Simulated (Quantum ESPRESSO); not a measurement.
# Band extrema and thermoelectric coefficients of BN, part 2 of 6

Wanted: the gap, valleys, effective masses and constant-relaxation-time transport of BN.

Quantum ESPRESSO 7.5; DFT LDA, scalar-relativistic, plane waves, GBRV ultrasoft pseudopotentials.

So far, gap on the ground-state mesh (eV): step 2 (a first look on a coarse mesh) 3.62.

### Step 3. Relaxing the structure

Gaps and masses hang on the geometry, which is therefore relaxed at this level first.

Input file relax.in:

```
&control
   calculation = 'vc-relax'
   prefix = 'x'
   outdir = './tmp'
   pseudo_dir = './pseudo'
   tprnfor = .true.
   tstress = .true.
   forc_conv_thr = 2.0d-05
   etot_conv_thr = 1.0d-07
   nstep = 40
/
&system
   ibrav = 0
   nat = 2
   ntyp = 2
   ecutwfc = 45.0
   ecutrho = 270.0
   occupations = 'fixed'
   nbnd = 6
/
&electrons
   conv_thr = 1.0d-11
   mixing_beta = 0.7
   electron_maxstep = 100
/
&ions
/
&cell
   press_conv_thr = 0.1
/
ATOMIC_SPECIES
 B      10.8100  B.upf
 N      14.0070  N.upf
CELL_PARAMETERS angstrom
     0.000000000    3.495316000    2.166091000
     1.251632000    0.000000000    2.166091000
     1.251632000    3.495316000    0.000000000
ATOMIC_POSITIONS crystal
 B      0.000049000   0.000049000   0.999951000
 N      0.666651000   0.666651000   0.333349000
K_POINTS automatic
 10 10 10 0 0 0
```

Command:

```console
> OMP_NUM_THREADS=1 mpirun -n 4 pw.x -nk 4 -in relax.in > relax.out
```

Output:

```text
[banner, memory and clock lines left out]
Program PWSCF v.7.5

     Message from routine setup:
     using ibrav=0 with symmetry is DISCOURAGED, use correct ibrav instead

     G-vector sticks info

     bravais-lattice index     =            0
     lattice parameter (alat)  =       7.7707  a.u.
     unit-cell volume          =     127.8988 (a.u.)^3
     number of atoms/cell      =            2
     number of atomic types    =            2
     number of electrons       =         8.00
     number of Kohn-Sham states=            6
     kinetic-energy cutoff     =      45.0000  Ry
     charge density cutoff     =     270.0000  Ry
     scf convergence threshold =      1.0E-11
     mixing beta               =       0.7000
     number of iterations used =            8  plain     mixing
     energy convergence thresh.=      1.0E-07
     force convergence thresh. =      2.0E-05
     press convergence thresh. =      1.0E-01
     Exchange-correlation= SLA  PZ   NOGX NOGC
                           (   1   1   0   0   0   0   0)
     nstep                     =           40

     celldm(1)=   7.770701  celldm(2)=   0.000000  celldm(3)=   0.000000
     celldm(4)=   0.000000  celldm(5)=   0.000000  celldm(6)=   0.000000

     crystal axes: (cart. coord. in units of alat)
               a(1) = (   0.000000   0.850012   0.526763 )
               a(2) = (   0.304379   0.000000   0.526763 )
               a(3) = (   0.304379   0.850012   0.000000 )

     reciprocal axes: (cart. coord. in units 2 pi/alat)
               b(1) = ( -1.642686  0.588227  0.949193 )
               b(2) = (  1.642686 -0.588227  0.949193 )
               b(3) = (  1.642686  0.588227 -0.949193 )

     PseudoPot. # 1 for B  read from file:
     ./pseudo/B.upf
     Pseudo is Ultrasoft + core correction, Zval =  3.0
     Using radial grid of  781 points,  4 beta functions with:
                l(1) =   0
                l(2) =   0
                l(3) =   1
                l(4) =   1
     Q(r) pseudized with  8 coefficients,  rinner =    1.100   1.100   1.100

     PseudoPot. # 2 for N  read from file:
     ./pseudo/N.upf
     Pseudo is Ultrasoft + core correction, Zval =  5.0
     Using radial grid of  729 points,  4 beta functions with:
                l(1) =   0
                l(2) =   0
                l(3) =   1
                l(4) =   1
     Q(r) pseudized with  8 coefficients,  rinner =    0.900   0.900   0.900

     atomic species   valence    mass     pseudopotential
     B                 3.00    10.81000     B ( 1.00)
     N                 5.00    14.00700     N ( 1.00)

      4 Sym. Ops. (no inversion) found

   Cartesian axes

     site n.     atom                  positions (alat units)
         1        B      tau(   1) = (   0.3043795   0.8500121   0.0000516  )
         2        N      tau(   2) = (   0.3043795   0.8500121   0.7023343  )

     number of k points=   171

     Number of k-points >= 100: set verbosity='high' to print them.

     Dense  grid:     9671 G-vectors     FFT dimensions: (  45,  25,  40)

     Smooth grid:     5183 G-vectors     FFT dimensions: (  36,  24,  30)

     Initial potential from superposition of free atoms

     starting charge       7.9998, renormalised to       8.0000
     Starting wfcs are    8 randomized atomic wfcs

     per-process dynamical memory:    15.7 Mb

     Self-consistent Calculation

     iteration #  1     ecut=    45.00 Ry     beta= 0.70
     Davidson diagonalization with overlap
     ethr =  1.00E-02,  avg # of iterations =  2.7

     total energy              =     -26.59345310 Ry
     estimated scf accuracy    <       0.40242883 Ry

     iteration #  2     ecut=    45.00 Ry     beta= 0.70
     Davidson diagonalization with overlap
     ethr =  5.03E-03,  avg # of iterations =  2.0

     total energy              =     -26.69660406 Ry
     estimated scf accuracy    <       0.19804214 Ry

     iteration #  3     ecut=    45.00 Ry     beta= 0.70
     Davidson diagonalization with overlap
     ethr =  2.48E-03,  avg # of iterations =  1.7

     total energy              =     -26.73231598 Ry
     estimated scf accuracy    <       0.00143090 Ry

     iteration #  4     ecut=    45.00 Ry     beta= 0.70
     Davidson diagonalization with overlap
     ethr =  1.79E-05,  avg # of iterations =  5.7

     total energy              =     -26.73323421 Ry
     estimated scf accuracy    <       0.00059948 Ry

     iteration #  5     ecut=    45.00 Ry     beta= 0.70
     Davidson diagonalization with overlap
     ethr =  7.49E-06,  avg # of iterations =  2.3

     total energy              =     -26.73336295 Ry
     estimated scf accuracy    <       0.00002241 Ry

     iteration #  6     ecut=    45.00 Ry     beta= 0.70
     Davidson diagonalization with overlap
     ethr =  2.80E-07,  avg # of iterations =  2.2

     total energy              =     -26.73336415 Ry
     estimated scf accuracy    <       0.00000192 Ry

     iteration #  7     ecut=    45.00 Ry     beta= 0.70
     Davidson diagonalization with overlap
     ethr =  2.40E-08,  avg # of iterations =  2.1

     total energy              =     -26.73336462 Ry
     estimated scf accuracy    <          3.0E-09 Ry

     iteration #  8     ecut=    45.00 Ry     beta= 0.70
     Davidson diagonalization with overlap
     ethr =  3.78E-11,  avg # of iterations =  4.2

     total energy              =     -26.73336463 Ry
     estimated scf accuracy    <          6.9E-10 Ry

     iteration #  9     ecut=    45.00 Ry     beta= 0.70
     Davidson diagonalization with overlap
     ethr =  8.57E-12,  avg # of iterations =  1.3

     total energy              =     -26.73336463 Ry
     estimated scf accuracy    <          1.4E-10 Ry

     iteration # 10     ecut=    45.00 Ry     beta= 0.70
     Davidson diagonalization with overlap
     ethr =  1.78E-12,  avg # of iterations =  2.1

     total energy              =     -26.73336463 Ry
     estimated scf accuracy    <          1.1E-11 Ry

     iteration # 11     ecut=    45.00 Ry     beta= 0.70
     Davidson diagonalization with overlap
     ethr =  1.39E-13,  avg # of iterations =  1.2

     End of self-consistent calculation

     Number of k-points >= 100: set verbosity='high' to print the bands.

     highest occupied, lowest unoccupied level (ev):     3.9885    7.6891

!    total energy              =     -26.73336463 Ry
     estimated scf accuracy    <          2.4E-12 Ry

     The total energy is the sum of the following terms:
     one-electron contribution =     -10.10482457 Ry
     hartree contribution      =       8.98860633 Ry
     xc contribution           =      -8.39760770 Ry
[...]
-0.00000000  -0.00000009  -0.00000000           -0.00       -0.01       -0.00
   0.00000000  -0.00000000  -0.00000026            0.00       -0.00       -0.04

     Energy error            =      1.5E-08 Ry
     Gradient error          =      9.8E-07 Ry/Bohr
     Cell gradient error     =      5.4E-02 kbar

     bfgs converged in  14 scf cycles and  13 bfgs steps
     (criteria: energy <  1.0E-07 Ry, force <  2.0E-05 Ry/Bohr, cell <  1.0E-01 kbar)

     End of BFGS Geometry Optimization

     Final enthalpy           =     -26.7339549215 Ry

     File ./tmp/x.bfgs deleted, as requested
Begin final coordinates
     new unit-cell volume =    118.16524 a.u.^3 (    17.51028 Ang^3 )
     density =      2.35345 g/cm^3

CELL_PARAMETERS (angstrom)
   0.000000000   3.257937797   2.155669083
   1.246631954  -0.000000000   2.155669083
   1.246631954   3.257937797  -0.000000000

ATOMIC_POSITIONS (crystal)
B                0.0001333081        0.0001333081        0.9998666919
N                0.6665666919        0.6665666919        0.3334333081
End final coordinates

     Writing config-only to output data dir ./tmp/x.save/ :
     XML data file

     Final scf calculation at the relaxed structure.
     The G-vectors are recalculated for the final unit cell
     Results may differ from those at the preceding step.

     G-vector sticks info

     bravais-lattice index     =            0
     lattice parameter (alat)  =       7.7707  a.u.
     unit-cell volume          =     118.1652 (a.u.)^3
     number of atoms/cell      =            2
     number of atomic types    =            2
     number of electrons       =         8.00
     number of Kohn-Sham states=            6
     kinetic-energy cutoff     =      45.0000  Ry
     charge density cutoff     =     270.0000  Ry
     scf convergence threshold =      1.8E-13
     mixing beta               =       0.7000
     number of iterations used =            8  plain     mixing
     press convergence thresh. =      1.0E-01
     Exchange-correlation= SLA  PZ   NOGX NOGC
                           (   1   1   0   0   0   0   0)

     celldm(1)=   7.770701  celldm(2)=   0.000000  celldm(3)=   0.000000
     celldm(4)=   0.000000  celldm(5)=   0.000000  celldm(6)=   0.000000

     crystal axes: (cart. coord. in units of alat)
               a(1) = (   0.000000   0.792285   0.524229 )
               a(2) = (   0.303164  -0.000000   0.524229 )
               a(3) = (   0.303164   0.792285  -0.000000 )

     reciprocal axes: (cart. coord. in units 2 pi/alat)
               b(1) = ( -1.649275  0.631086  0.953782 )
               b(2) = (  1.649275 -0.631086  0.953782 )
               b(3) = (  1.649275  0.631086 -0.953782 )

     PseudoPot. # 1 for B  read from file:
     ./pseudo/B.upf
     Pseudo is Ultrasoft + core correction, Zval =  3.0
     Using radial grid of  781 points,  4 beta functions with:
                l(1) =   0
                l(2) =   0
                l(3) =   1
                l(4) =   1
     Q(r) pseudized with  8 coefficients,  rinner =    1.100   1.100   1.100

     PseudoPot. # 2 for N  read from file:
     ./pseudo/N.upf
     Pseudo is Ultrasoft + core correction, Zval =  5.0
     Using radial grid of  729 points,  4 beta functions with:
                l(1) =   0
                l(2) =   0
                l(3) =   1
                l(4) =   1
     Q(r) pseudized with  8 coefficients,  rinner =    0.900   0.900   0.900

     atomic species   valence    mass     pseudopotential
     B                 3.00    10.81000     B ( 1.00)
     N                 5.00    14.00700     N ( 1.00)

      4 Sym. Ops. (no inversion) found

   Cartesian axes

     site n.     atom                  positions (alat units)
         1        B      tau(   1) = (   0.3031635   0.7922850   0.0001398  )
         2        N      tau(   2) = (   0.3031635   0.7922850   0.6988667  )

     number of k points=   171

     Number of k-points >= 100: set verbosity='high' to print them.

     Dense  grid:     8877 G-vectors     FFT dimensions: (  40,  25,  36)

     Smooth grid:     4793 G-vectors     FFT dimensions: (  32,  24,  30)

     Initial potential from superposition of free atoms

     starting charge       7.9998, renormalised to       8.0000
     Starting wfcs are    8 randomized atomic wfcs

     per-process dynamical memory:    14.9 Mb

     Self-consistent Calculation

[...]
c_bands:  1 eigenvalues not converged
     c_bands:  1 eigenvalues not converged
     c_bands:  1 eigenvalues not converged
     c_bands:  1 eigenvalues not converged
     c_bands:  1 eigenvalues not converged
     c_bands:  1 eigenvalues not converged
[...]
total energy              =     -26.73302153 Ry
[...]
iteration #  4     ecut=    45.00 Ry     beta= 0.70
     Davidson diagonalization with overlap
     ethr =  1.55E-05,  avg # of iterations =  4.4

     total energy              =     -26.73376592 Ry
     estimated scf accuracy    <       0.00043095 Ry

     iteration #  5     ecut=    45.00 Ry     beta= 0.70
     Davidson diagonalization with overlap
     ethr =  5.39E-06,  avg # of iterations =  2.1

     total energy              =     -26.73386293 Ry
     estimated scf accuracy    <       0.00002991 Ry

     iteration #  6     ecut=    45.00 Ry     beta= 0.70
     Davidson diagonalization with overlap
     ethr =  3.74E-07,  avg # of iterations =  1.4

     total energy              =     -26.73386561 Ry
     estimated scf accuracy    <       0.00000120 Ry

     iteration #  7     ecut=    45.00 Ry     beta= 0.70
     Davidson diagonalization with overlap
     ethr =  1.50E-08,  avg # of iterations =  2.3

     total energy              =     -26.73386606 Ry
     estimated scf accuracy    <       0.00000001 Ry

     iteration #  8     ecut=    45.00 Ry     beta= 0.70
     Davidson diagonalization with overlap
     ethr =  1.71E-10,  avg # of iterations =  2.6

     total energy              =     -26.73386607 Ry
     estimated scf accuracy    <          2.6E-09 Ry

     iteration #  9     ecut=    45.00 Ry     beta= 0.70
     Davidson diagonalization with overlap
     ethr =  3.25E-11,  avg # of iterations =  2.0

     total energy              =     -26.73386607 Ry
     estimated scf accuracy    <          2.3E-11 Ry

     iteration # 10     ecut=    45.00 Ry     beta= 0.70
     Davidson diagonalization with overlap
     ethr =  2.82E-13,  avg # of iterations =  3.4

     total energy              =     -26.73386607 Ry
     estimated scf accuracy    <          2.0E-12 Ry

     iteration # 11     ecut=    45.00 Ry     beta= 0.70
     Davidson diagonalization with overlap
     ethr =  1.00E-13,  avg # of iterations =  1.0

     End of self-consistent calculation

     Number of k-points >= 100: set verbosity='high' to print the bands.

     highest occupied, lowest unoccupied level (ev):     4.9312    8.2569

!    total energy              =     -26.73386607 Ry
     estimated scf accuracy    <          5.4E-14 Ry

     The total energy is the sum of the following terms:
     one-electron contribution =      -7.46366732 Ry
     hartree contribution      =       7.91307928 Ry
     xc contribution           =      -8.42214904 Ry
     ewald contribution        =     -18.76112899 Ry

     convergence has been achieved in  11 iterations

     Forces acting on atoms (cartesian axes, Ry/au):

     atom    1 type  1   force =     0.00000000    0.00000000    0.00000111
     atom    2 type  2   force =    -0.00000000   -0.00000000   -0.00000111

     Total force =     0.000002     Total SCF correction =     0.000000

     Computing stress (Cartesian axis) and pressure

          total   stress  (Ry/bohr**3)                   (kbar)     P=        0.78
   0.00000436  -0.00000000   0.00000000            0.64       -0.00        0.00
   0.00000000   0.00000700  -0.00000000            0.00        1.03       -0.00
  -0.00000000  -0.00000000   0.00000452           -0.00       -0.00        0.67

     XML data file, charge density, pseudopotentials, collected wavefunctions
```

The job ended after 46 s (4 MPI ranks of AMD EPYC 7R13 (Zen 3), shared host; peak memory 0.08 GiB).

Step by step:

| step | energy less that of the first step (eV) | largest force (eV/Å) | volume (Å³) |
| --- | --- | --- | --- |
| 1 | 0.0000 | 0.0106 | 18.95 |
| 2 | -0.0012 | 0.0093 | 18.62 |
| 3 | -0.0028 | 0.0014 | 18.72 |
| 4 | -0.0031 | 0.0006 | 18.69 |
| 5 | -0.0034 | 0.0001 | 18.65 |
| 6 | -0.0039 | 0.0008 | 18.58 |
| 7 | -0.0046 | 0.0006 | 18.47 |
| 8 | -0.0056 | 0.0015 | 18.30 |
| 9 | -0.0068 | 0.0026 | 18.06 |
| 10 | -0.0079 | 0.0051 | 17.68 |
| 11 | -0.0080 | 0.0105 | 17.47 |
| 12 | -0.0080 | 0.0063 | 17.51 |
| 13 | -0.0080 | 0.0037 | 17.52 |
| 14 | -0.0080 | 0.0000 | 17.51 |
| 15 | -0.0068 | 0.0000 | 17.51 |

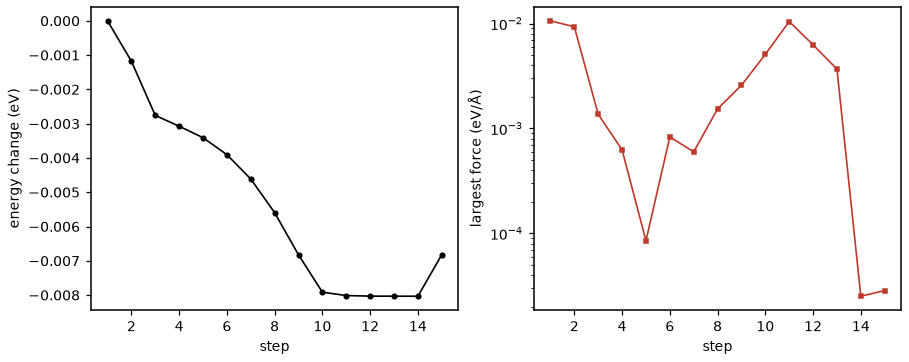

Energy and largest force along the relaxation.

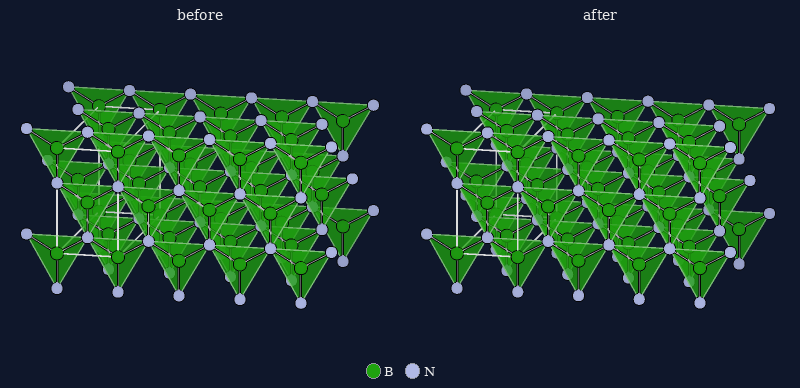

The structure before and after the relaxation, drawn at the same scale.

| conventional cell, symmetrised | before | after | change |
| --- | --- | --- | --- |
| a (Å) | 2.503 | 2.493 | -0.4 % |
| b (Å) | 6.991 | 6.516 | -6.8 % |
| c (Å) | 4.332 | 4.311 | -0.5 % |
| volume (Å³/atom) | 9.48 | 8.76 | -7.6 % |

The relaxed structure:

```
CELL_PARAMETERS angstrom
0.00000 3.25794 2.15567
1.24663 0.00000 2.15567
1.24663 3.25794 0.00000
ATOMIC_POSITIONS crystal
B 0.00013 0.00013 0.99987
N 0.66657 0.66657 0.33343
```

Numbers from this step:

| Property | Result |
| --- | --- |
| free energy | -363.7328 eV |
| energy per atom | -181.8664 eV |
| volume per atom | 8.755 Å³ |
| pressure | 0.078 GPa |
| gap on the ground-state mesh | 3.326 eV |

The relaxation ends with a largest force of 2.9e-5 eV/Å.

[end of part 2 of 6]

[Launcher and loader lines and one remark on files are left out of these logs.]

[Logs are printed without paths, hosts, clocks, repeated set-up lines and the standing remarks that a program may print on its own settings, such as how far it seeks lower states.]

[Hosts, paths, dates, database ids (printed as entryN), source tags and the programs' standing remarks are cut or masked in the printed files.]
